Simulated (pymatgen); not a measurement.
# EuCo₂Ge₂: X-ray and neutron lines compared

EuCo₂Ge₂ in the tetragonal space group I4/mmm; a = 3.973 Å and c = 10.507 Å (computed by DFT). The two patterns below are simulations from the same structure, for Cu Kα₁ radiation (1.5406 Å) and neutrons of 2.41 Å (without magnetic scattering). The axis Q = 4π sin θ/λ doesn’t depend on the wavelength, so lines of the same planes stand at the same place.

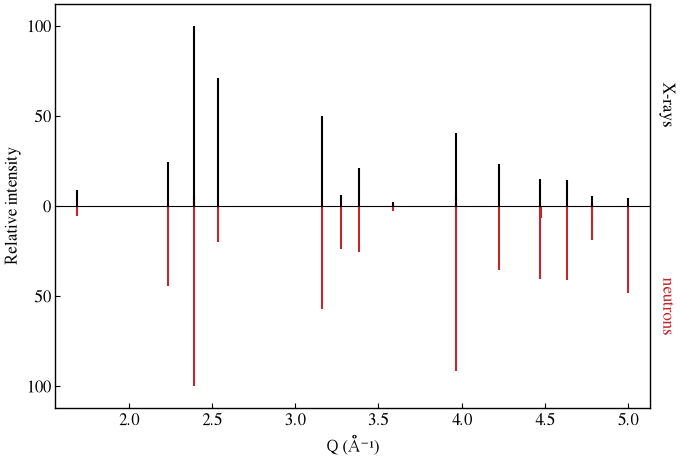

(103), at d = 2.627 Å, is the strongest line with both in the range shown. (213) goes from 41 % with X-rays to 91 % with neutrons. (112) goes from 71 % with X-rays to 20 % with neutrons. X-rays scatter from electrons, so Eu with 63 of them outweighs Co with 27, and the atoms' scattering falls off towards high Q. Neutrons scatter from nuclei, without such a fall-off, and with scattering lengths that have nothing to do with the number of electrons: 7.2 fm for Eu, 8.2 fm for Ge and 2.5 fm for Co. The X-ray pattern was computed with B factors of 0.2 to 0.4 Å², the neutron pattern with B factors of 0.6 to 0.7 Å². Both patterns are scaled to their strongest line in the range shown; lines under about 0.5 % are missing.

What the underlying runs cost (pymatgen, EuCo2Ge2), all on 1 thread of Intel Xeon 6975P-C (Granite Rapids), shared host:

| run | wall time |
| --- | --- |
| X-ray powder pattern | 2.4 s |
| neutron powder pattern | 2.6 s |
